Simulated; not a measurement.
## Single-point calculation of TaN

The run: single-point calculation of TaN (Fm-3m, 2 atoms in the cell). Method and program: DFT, PBE, plane waves, PAW, no spin polarisation.

The structure derives from an entry of the Crystallography Open Database. Some settings of this run were made unusual or wrong on purpose.

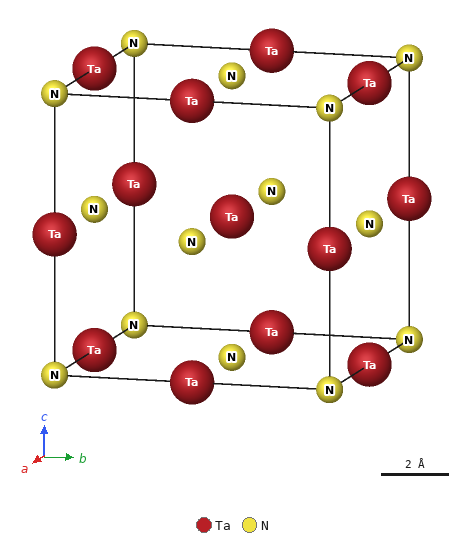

**Figure 1.** The input geometry (ball-and-stick view of the cell 4 times as large as that of the calculation, set on its symmetry axes, seen slightly off an axis).

Input:
```yaml
crystal:
  lattice:
    - [0.0, 4.27678043, 4.27678043]
    - [4.27678043, 0.0, 4.27678043]
    - [4.27678043, 4.27678043, 0.0]
  atoms:
    - { symbol: Ta, position: [0.5, 0.5, 0.5] }
    - { symbol: "N", position: [0.0, 0.0, 0.0] }
basis:
  ecutwfc: 420
kpoints:
  mp_grid: { grid: [16, 16, 16] }
hamiltonian:
  xc: pbe
scf:
  occupations: { method: gaussian, width: 0.1 }
  max_iter: 80
output:
  forces: true
  eigenvalues: true
  stress: true
```

Launched with:
```bash
dft run input.yaml --threads 1 --pin off --max-ram 1331MiB --backend cpu --events-out ev --progress --plain --runs-dir out
```

Output:
```
Engine: dft, x86_64-unknown-linux-gnu
Pseudopotentials: kind: paw
Pseudopotential: Ta, paw, valence charge 13, recommended cutoff 420 eV (normal), Ta.paw
Pseudopotential: N, paw, valence charge 5, recommended cutoff 420 eV (normal), N.paw
Functional definition: PBE
  parameter kappa = 0.804
  parameter beta = 0.06672455060314922
  exchange = pbe_x(kappa = kappa, mu = beta*pi^2/3)
  correlation = pbe_c(beta = beta)
Crystal: 2 atoms, lattice volume = 156.452 Å³
Basis set: ecut = 420 eV, 3119 PW (Γ), exchange–correlation on 90×90×90 points (8 copies of the dense FFT grid, shifted against one another)
Bands: 13, of which v1, the nominal top of the filled ones, is band 9 counted from 1 (8 counted from 0)
Symmetry: 48 space group operations
Space group: Fm-3m (ITA 225), of the structure as read, at distance tolerance 5.4e-5 Å
k-points: 145 of 4096
Non-local potential: Ta, projectors of the file, l = 0: 3, l = 1: 2, l = 2: 2, l = 3: 1
Non-local potential: N, projectors of the file, l = 0: 2, l = 1: 2, l = 2: 1
PAW form: soft (Blöchl's): semilocal exchange-correlation on the pseudo side does not see the compensation charge
PAW one-centre angular grid: Ta, 590 points (default); XC on 64 Gauss nodes
PAW one-centre angular grid: N, 110 points (default); XC on 64 Gauss nodes
Initial density: superposition of atomic densities (neutral atoms: chi_scale 0, normalization atom), corrected by the library's trained network
Initial wavefunctions: pseudopotential atomic-orbital guess
Functional: x = pbe(κ = 0.804, μ = 0.2195149727645171), c = pbe(β = 0.06672455060314922)
SCF iter   1: F=—  HF=-10300.652812 eV  |F-HF|=—  |Δ(HF+E_count)|=         —  Δρ=1.75e-2  dr2=1.19e0  ethr=1.77e-3  ⟨swp⟩=4.8  Hψ=20388  notcnv=0
automatic band count: the SCF goes on with 17 bands, as 13 were too few: the levels above may hold too much charge
preconditioner: auto → LDOS  [metal: Δε(μ)=0.002 eV  Ē_g=2.046 eV  σ=0.100 eV  W_gap=0.01  n_scr=14 (ndim 8)  ℏωp=8.4 eV  f_vac=0.229  D(μ)=17.08/eV (n_scr^D=258)  β→1.0]
SCF iter   2: F=—  HF=-10300.640281 eV  |F-HF|=—  |Δ(HF+E_count)|=   1.25e-2  Δρ=1.44e-2  dr2=8.09e-1  ethr=1.77e-3  ⟨swp⟩=2.0  Hψ=4060  notcnv=0
SCF iter   3: F=—  HF=-10300.645238 eV  |F-HF|=—  |Δ(HF+E_count)|=   4.96e-3  Δρ=9.32e-3  dr2=3.90e-1  ethr=1.77e-3  ⟨swp⟩=2.0  Hψ=2900  notcnv=0
SCF iter   4: F=—  HF=-10300.641872 eV  |F-HF|=—  |Δ(HF+E_count)|=   3.37e-3  Δρ=4.10e-3  dr2=7.45e-2  ethr=1.77e-3  ⟨swp⟩=1.0  Hψ=2465  notcnv=0
SCF iter   5: F=—  HF=-10300.641012 eV  |F-HF|=—  |Δ(HF+E_count)|=   8.61e-4  Δρ=1.12e-3  dr2=5.87e-3  ethr=4.14e-4  ⟨swp⟩=1.0  Hψ=2465  notcnv=0
SCF iter   6: F=—  HF=-10300.640925 eV  |F-HF|=—  |Δ(HF+E_count)|=   8.70e-5  Δρ=1.56e-4  dr2=9.00e-5  ethr=3.26e-5  ⟨swp⟩=1.0  Hψ=2465  notcnv=0
SCF iter   7: F=—  HF=-10300.640969 eV  |F-HF|=—  |Δ(HF+E_count)|=   4.46e-5  Δρ=1.24e-5  dr2=4.96e-7  ethr=5.00e-7  ⟨swp⟩=1.0  Hψ=2470  notcnv=0
SCF iter   8: F=-10300.640969 eV  HF=-10300.640969 eV  |F-HF|=3.27e-9  |Δ(HF+E_count)|=   2.59e-7  Δρ=2.92e-6  dr2=2.30e-8  ethr=5.56e-10  ⟨swp⟩=6.4  Hψ=10483  notcnv=0
SCF 1 converged in 8 iterations: F = -10300.640969 eV  dr2 = 2.30e-8
  greatest PAW one-centre occupation: 0.999 electrons in one spin orbital (limit 2), on the Ta atom at site 0 (counted from 0), in its partial waves of l = 0
SCF converged after 8 iterations
Free energy (F): -10300.640969 eV
Harris-Foulkes:  -10300.640969 eV  (|F-HF|=3.27e-9)
Internal energy: -10300.540643 eV  (E = F + TS)
E sigma→0 (E₀):  -10300.590806 eV
Entropy (-TS):   -0.100327 eV (-50.163 meV/atom)
Fermi energy:    -1.430814 eV
--- Per-component energies (eV) ---
  E_band       = -409.926350
  E_kinetic    = 466.823661
  E_local      = -1803.499531  (includes V_loc(G=0)·N_el)
  E_nonlocal   = 61.250742
  E_hartree    = 624.585310
  E_xc         = -262.609429
  E_vxc        = -258.703800  (∫ρ·V_xc dr)
  E_paw        = -8519.155719  (= ΣΔE_a)
  E_vpaw       = -124.965188  (= ΣTr[D̂ρ^β])
  E_aug_tail   = 0.000224  (compensation charges beyond the density's cutoff)
  E_ewald      = -867.935900
  E_smearing   = -0.100327  (= −TS)
  E_closure    = -0.000000  (closes the sum)
  Σ components = -10300.640969   (vs F -10300.640969, Δ=0.00e0)
--- Forces (eV/Å), atoms counted from 1 ---
  atom   1  Ta     0.00000000    -0.00000000     0.00000000
  atom   2  N     -0.00000000     0.00000000    -0.00000000
  max |Σ_I F_I| component: 8.36e-29 eV/Å
--- Stress (GPa, compression-positive) ---
       -3.744821      -0.000000       0.000000
       -0.000000      -3.744821      -0.000000
       -0.000000       0.000000      -3.744821
  P = ⅓ Tr σ = -3.7448 GPa (-37.448 kbar)
--- Band table (eV; the first three rows and the last of 145) ---
  k-point 0: bands = ["-71.4125", "-37.7558", "-37.7558", "-37.7558", "-12.7921", "-2.8402", "-1.4900", "-1.4900", "-1.4900", "-1.3926", "-1.3926", "-1.3926", "-1.3698", "-1.3698", "3.5957", "3.5957", "3.5957"]
  k-point 1: bands = ["-71.4125", "-37.7557", "-37.7557", "-37.7557", "-12.7920", "-2.8366", "-1.5243", "-1.5243", "-1.4922", "-1.3889", "-1.3889", "-1.3789", "-1.3348", "-1.3348", "3.4204", "3.5717", "3.5717"]
  k-point 2: bands = ["-71.4125", "-37.7557", "-37.7557", "-37.7557", "-12.7915", "-2.8267", "-1.5840", "-1.5840", "-1.4927", "-1.3808", "-1.3808", "-1.3447", "-1.2714", "-1.2714", "3.0342", "3.5051", "3.5051"]
  k-point 144: bands = ["-71.4125", "-37.7558", "-37.7558", "-37.7558", "-12.7874", "-2.4520", "-1.6654", "-1.6654", "-1.5743", "-1.3925", "-1.3203", "-1.3203", "-1.2833", "-1.0387", "2.1662", "2.1662", "2.4552"]
```

Outcome:

- outcome: converged
- space group (tolerance 0.01 Å): Fm-3m (225)
- electrons treated: 18
- free energy: −10300.6410 eV
- Fermi energy: −1.431 eV
- gap on the k-point mesh: none (metallic)
- pressure: −3.74 GPa
- largest force (length of the vector): under 0.001 eV/Å
- hardware: 1 thread of an x86-64 CPU, shared host
- wall time: 37 s
- peak memory: 0.64 GiB

This input holds a deliberate fault: a lattice typed in bohr (`crystal.lattice`). Numbers in bohr are read as ångström, so the cell is 1.89 times too large and the atoms hardly bond. The program still converged, but the numbers can't be taken as results for the intended system.
